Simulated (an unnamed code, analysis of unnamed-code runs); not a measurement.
# BiSBr (Pnma): does an added hole stay on Br?

Aim: the energy barrier that a trapped hole meets when it moves from one Br atom to another one nearby in BiSBr (Pnma). The model is a cell of 72 host atoms.

Program: the unnamed code. Level of theory: plane-wave PAW DFT, PBEsol+U; relaxation of all atoms of a supercell at fixed charge in a uniform background; PAW set soft_1. Results are calculated unless marked as measured.

## Step 1: Set-up

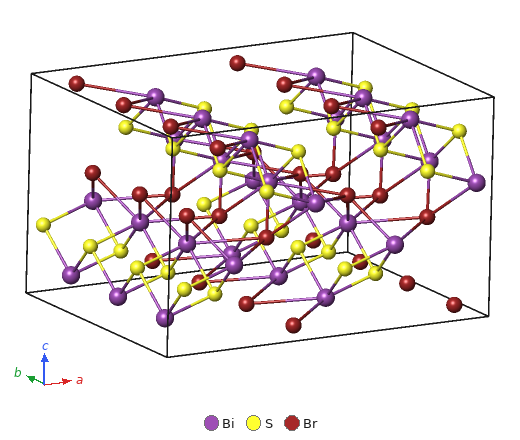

The starting structure, seen slightly off an axis (bismuth purple, sulfur yellow, bromine red). Bonds to atoms that aren't drawn are left out. Some periodic images of atoms are drawn too.

The cell holds 72 atoms: 24 Bi, 24 S and 24 Br. Its edges and angles: a = 16.225 Å, b = 12.071 Å, c = 9.864 Å, α = 90.0°, β = 90.0°, γ = 90.0°. It derives from BiSBr (space group Pnma). Nearest the centre at fractional (0.366, 0.417, 0.250): Br21 at 2.15 Å, Br23 at 2.15 Å, Bi4 at 2.45 Å, Bi16 at 2.45 Å, S5 at 2.92 Å, S17 at 2.92 Å, S18 at 3.01 Å, Bi13 at 3.92 Å.

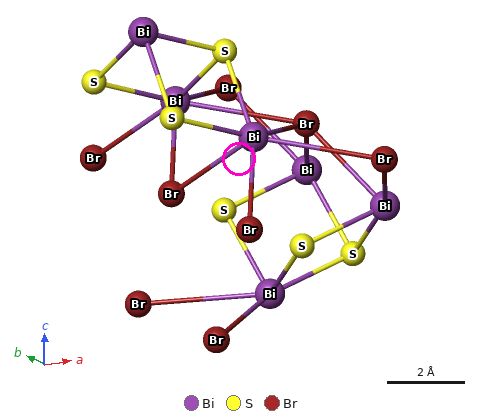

The atoms within 5 Å of the centre. A ring marks the centre wherever it is empty.

Hubbard terms: Br p 8.0 eV. They were chosen, not fitted, to curb self-interaction in the shells named, the trial site's among them. The two sites are Br21 and Br23. The cell's shortest repeat is 9.9 Å.

## Step 2: The cell without the carrier

The neutral cell is relaxed first, from small random displacements, so that bond lengths and moments with the carrier can be set beside those of a relaxed cell without it.

neutral.relax/input.yaml reads:

```yaml
crystal:
  lattice:
    - [16.22484509, 0.0, 0.0]
    - [0.0, 12.07091527, 0.0]
    - [0.0, 0.0, 9.86439231]
  atoms:
    - { symbol: Bi, position: [0.431197, 0.083333, 0.867659] }
    - { symbol: Bi, position: [0.068803, 0.25, 0.132341] }
    - { symbol: Bi, position: [0.181197, 0.083333, 0.632341] }
    - { symbol: Bi, position: [0.318803, 0.25, 0.367659] }
    - { symbol: S, position: [0.415207, 0.25, 0.050974] }
    - { symbol: S, position: [0.334793, 0.083333, 0.550974] }
    - { symbol: S, position: [0.165207, 0.25, 0.449026] }
    - { symbol: S, position: [0.084793, 0.083333, 0.949026] }
    - { symbol: Br, position: [0.491415, 0.083333, 0.322777] }
    - { symbol: Br, position: [0.258585, 0.25, 0.822777] }
    - { symbol: Br, position: [0.241415, 0.083333, 0.177223] }
    - { symbol: Br, position: [0.008585, 0.25, 0.677223] }
    - { symbol: Bi, position: [0.431197, 0.416667, 0.867659] }
    - { symbol: Bi, position: [0.068803, 0.583333, 0.132341] }
    - { symbol: Bi, position: [0.181197, 0.416667, 0.632341] }
    - { symbol: Bi, position: [0.318803, 0.583333, 0.367659] }
    - { symbol: S, position: [0.415207, 0.583333, 0.050974] }
    - { symbol: S, position: [0.334793, 0.416667, 0.550974] }
    - { symbol: S, position: [0.165207, 0.583333, 0.449026] }
    - { symbol: S, position: [0.084793, 0.416667, 0.949026] }
    - { symbol: Br, position: [0.491415, 0.416667, 0.322777] }
    - { symbol: Br, position: [0.258585, 0.583333, 0.822777] }
    - { symbol: Br, position: [0.241415, 0.416667, 0.177223] }
    - { symbol: Br, position: [0.008585, 0.583333, 0.677223] }
    - { symbol: Bi, position: [0.431197, 0.75, 0.867659] }
    - { symbol: Bi, position: [0.068803, 0.916667, 0.132341] }
    - { symbol: Bi, position: [0.181197, 0.75, 0.632341] }
    - { symbol: Bi, position: [0.318803, 0.916667, 0.367659] }
    - { symbol: S, position: [0.415207, 0.916667, 0.050974] }
    - { symbol: S, position: [0.334793, 0.75, 0.550974] }
    - { symbol: S, position: [0.165207, 0.916667, 0.449026] }
    - { symbol: S, position: [0.084793, 0.75, 0.949026] }
    - { symbol: Br, position: [0.491415, 0.75, 0.322777] }
    - { symbol: Br, position: [0.258585, 0.916667, 0.822777] }
    - { symbol: Br, position: [0.241415, 0.75, 0.177223] }
    - { symbol: Br, position: [0.008585, 0.916667, 0.677223] }
    - { symbol: Bi, position: [0.931197, 0.083333, 0.867659] }
    - { symbol: Bi, position: [0.568803, 0.25, 0.132341] }
    - { symbol: Bi, position: [0.681197, 0.083333, 0.632341] }
    - { symbol: Bi, position: [0.818803, 0.25, 0.367659] }
    - { symbol: S, position: [0.915207, 0.25, 0.050974] }
    - { symbol: S, position: [0.834793, 0.083333, 0.550974] }
    - { symbol: S, position: [0.665207, 0.25, 0.449026] }
    - { symbol: S, position: [0.584793, 0.083333, 0.949026] }
    - { symbol: Br, position: [0.991415, 0.083333, 0.322777] }
    - { symbol: Br, position: [0.758585, 0.25, 0.822777] }
    - { symbol: Br, position: [0.741415, 0.083333, 0.177223] }
    - { symbol: Br, position: [0.508585, 0.25, 0.677223] }
    - { symbol: Bi, position: [0.931197, 0.416667, 0.867659] }
    - { symbol: Bi, position: [0.568803, 0.583333, 0.132341] }
    - { symbol: Bi, position: [0.681197, 0.416667, 0.632341] }
    - { symbol: Bi, position: [0.818803, 0.583333, 0.367659] }
    - { symbol: S, position: [0.915207, 0.583333, 0.050974] }
    - { symbol: S, position: [0.834793, 0.416667, 0.550974] }
    - { symbol: S, position: [0.665207, 0.583333, 0.449026] }
    - { symbol: S, position: [0.584793, 0.416667, 0.949026] }
    - { symbol: Br, position: [0.991415, 0.416667, 0.322777] }
    - { symbol: Br, position: [0.758585, 0.583333, 0.822777] }
    - { symbol: Br, position: [0.741415, 0.416667, 0.177223] }
    - { symbol: Br, position: [0.508585, 0.583333, 0.677223] }
    - { symbol: Bi, position: [0.931197, 0.75, 0.867659] }
    - { symbol: Bi, position: [0.568803, 0.916667, 0.132341] }
    - { symbol: Bi, position: [0.681197, 0.75, 0.632341] }
    - { symbol: Bi, position: [0.818803, 0.916667, 0.367659] }
    - { symbol: S, position: [0.915207, 0.916667, 0.050974] }
    - { symbol: S, position: [0.834793, 0.75, 0.550974] }
    - { symbol: S, position: [0.665207, 0.916667, 0.449026] }
    - { symbol: S, position: [0.584793, 0.75, 0.949026] }
    - { symbol: Br, position: [0.991415, 0.75, 0.322777] }
    - { symbol: Br, position: [0.758585, 0.916667, 0.822777] }
    - { symbol: Br, position: [0.741415, 0.75, 0.177223] }
    - { symbol: Br, position: [0.508585, 0.916667, 0.677223] }
basis:
  ecutwfc: 420
  xc_grid: 2
hamiltonian:
  xc: pbesol
  hubbard:
    sites: [{ species: Br, l: p, u_eff: 8.0 }]
    projectors: ortho-atomic
  pseudopotentials: { kind: paw, paw: { folder: soft_1 }, xc_functional: pbe }
kpoints:
  mp_grid: { grid: [1, 1, 1] }
scf:
  occupations: { method: fermi_dirac, width: 0.01 }
  max_iter: 120
  lower_state_search: "off"
output:
  forces: true
relax:
  f_tol: 0.02
  max_steps: 70
  random_displacement: { amplitude: 0.04, seed: 2953 }
checkpoint:
  write: "../neutral.relax.run"
  compress: false
  write_wavefunctions: true
  write_every: 100000
```

Launch:

```console
$ dft run input.yaml --threads 8 --pin off --max-ram 17899MiB --backend cpu --events-out ev --progress --plain --runs-dir out
```

Numbers of over 12 decimals in the logs are rounded to 6 here.

Output:

```text
[... repeated set-up lines and file paths are left out, and long positions are rounded to six places ...]
Engine: dft, aarch64-unknown-linux-gnu
Pseudopotentials: kind: paw
Pseudopotential: Bi, paw, valence charge 15, recommended cutoff 420 eV (normal), soft_1/Bi.paw
Pseudopotential: S, paw, valence charge 6, recommended cutoff 420 eV (normal), soft_1/S.paw
Pseudopotential: Br, paw, valence charge 7, recommended cutoff 420 eV (normal), soft_1/Br.paw
Functional definition: PBEsol
  exchange = pbesol_x
  correlation = pbesol_c
Crystal: 72 atoms, lattice volume = 1931.929 Å³
Basis set: ecut = 420 eV, 37839 PW (Γ), exchange–correlation on 240×162×144 points (8 copies of the dense FFT grid, shifted against one another)
Bands: 408, of which v1, the nominal top of the filled ones, is band 336 counted from 1 (335 counted from 0)
Symmetry: 1 space group operations
k-points: 1
Non-local potential: Bi, projectors of the file, l = 0: 2, l = 1: 2, l = 2: 2, l = 3: 1
Non-local potential: S, projectors of the file, l = 0: 2, l = 1: 2, l = 2: 1
Non-local potential: Br, projectors of the file, l = 0: 2, l = 1: 2, l = 2: 2
PAW form: soft (Blöchl's): semilocal exchange-correlation on the pseudo side does not see the compensation charge
PAW frozen core: Bi, regenerated for the run's functional, and the local potential with it (the file was generated under x = pbe(κ = 0.804, μ = 0.219515), c = pbe(β = 0.066725))
PAW frozen core: S, regenerated for the run's functional, and the local potential with it (the file was generated under x = pbe(κ = 0.804, μ = 0.219515), c = pbe(β = 0.066725))
[...]
[... 2 atoms left out ...]
  atom  16  Bi     0.00172495    -0.00033038     0.00143860
  atom  17  S      0.00043702     0.00005048    -0.00422919
  atom  18  S     -0.00085734    -0.00028416    -0.00444973
  [... 2 atoms left out ...]
  atom  21  Br     0.00119003     0.00020377    -0.00247870
  [... 1 atom left out ...]
  atom  23  Br     0.00196623     0.00018891     0.00282129
  [... 14 atoms left out ...]
  atom  38  Bi     0.00227049    -0.00049745    -0.00188840
  [... 11 atoms left out ...]
  atom  50  Bi     0.00254487     0.00055764    -0.00155266
  [... 22 atoms left out ...]
  max |Σ_I F_I| component: 1.60e-5 eV/Å
--- Band table (eV) ---
  k-point 0: bands = ["-16.6451", "-16.6451", "-16.6450", "-16.6449", [... 400 left out ...] "10.8760", "11.0053", "11.2149", "11.2149"]
Occupation matrices written to <dir>
--- Relaxed structure (5 steps of the walk, 5 accepted, 0 SCFs on fresh bases) ---
  F+E_penalty+E_count = -380781.46413725 eV   max|allowed force component| = 5.650e-3 eV/Å
  atoms:
    - { symbol: Bi, position: [0.422144, 0.083502, 0.887590] }
    - { symbol: Bi, position: [0.078025, 0.250156, 0.112421] }
    [... 1 atom left out ...]
    - { symbol: Bi, position: [0.327954, 0.250161, 0.387520] }
    - { symbol: S, position: [0.419370, 0.250161, 0.062864] }
    [... 7 atoms left out ...]
    - { symbol: Bi, position: [0.422136, 0.416826, 0.887603] }
    [... 2 atoms left out ...]
    - { symbol: Bi, position: [0.327970, 0.583490, 0.387515] }
    - { symbol: S, position: [0.419352, 0.583503, 0.062830] }
    - { symbol: S, position: [0.330766, 0.416829, 0.562775] }
    [... 2 atoms left out ...]
    - { symbol: Br, position: [0.496277, 0.416815, 0.324007] }
    [... 1 atom left out ...]
    - { symbol: Br, position: [0.246211, 0.416813, 0.176235] }
    [... 14 atoms left out ...]
    - { symbol: Bi, position: [0.578028, 0.250162, 0.112745] }
    [... 11 atoms left out ...]
    - { symbol: Bi, position: [0.578003, 0.583483, 0.112768] }
    [... 22 atoms left out ...]
[key lines of the parts left out:]
SCF converged after 7 iterations
Free energy (F): -380781.464137 eV
Fermi energy:    6.563299 eV
```

The job ended after 59 s (8 threads of Arm Neoverse V2, shared host; peak memory 2.5 GiB; 7.1 min of CPU time).

The largest displacement from an ideal site is 0.247 Å.

(Continued in part 2 of 2.)

[Logs are printed without paths, hosts, clocks, repeated set-up lines and the standing remarks that a program may print on its own settings, such as how far it seeks lower states.]

[Hosts, paths, dates, database ids (printed as entryN), source tags and the programs' standing remarks are cut or masked in the printed files.]
